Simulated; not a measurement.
# Sr₂NH: how pressure changes the gap

Sr₂NH in the trigonal space group R3̄m, with a = 3.766 Å and c = 18.730 Å. The cell was relaxed at a row of set volumes; bands by the unnamed code with PBEsol.

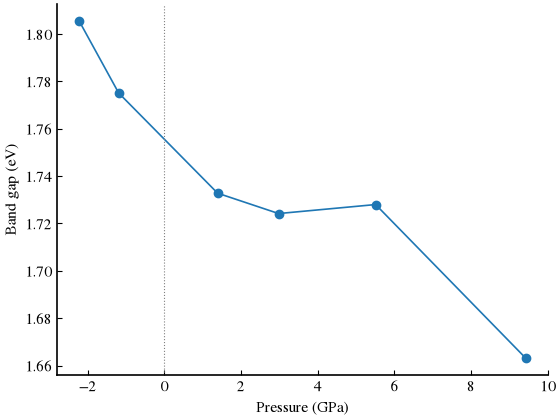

Near zero pressure the gap narrows by about 16 meV/GPa. At 9.4 GPa it has come to 1.66 eV. Negative pressure stands for a crystal that is stretched. The gap itself is probably too small, as PBEsol gaps mostly are. The run says nothing on whether this crystal structure is the stable one.

Values given without a source come from calculations.

Measured cost of this study's runs, whether or not they are used above (unnamed code, PBEsol, Sr2HN, 4 atoms, cutoff 420 eV), all on 4 threads of Arm Neoverse V2, shared host:

| run | k-mesh | dense mesh | runs | wall time |
| --- | --- | --- | --- | --- |
| SCF | 6×6×6 | – | 1 | 0.65 s |
| cell relaxation | 9×9×9 | – | 8 | 3.1 to 17 s each |
| SCF, dense-mesh levels and bands, from a saved state | 9×9×9 | 12×12×12 | 1 | 4.3 s |
| SCF and states at listed k-points, from a saved state | 9×9×9 | – | 17 | 1.9 to 5.6 s each |
| SCF, dense-mesh levels and bands, from a saved state | 9×9×9 | 18×18×18 | 5 | 8.7 to 11 s each |
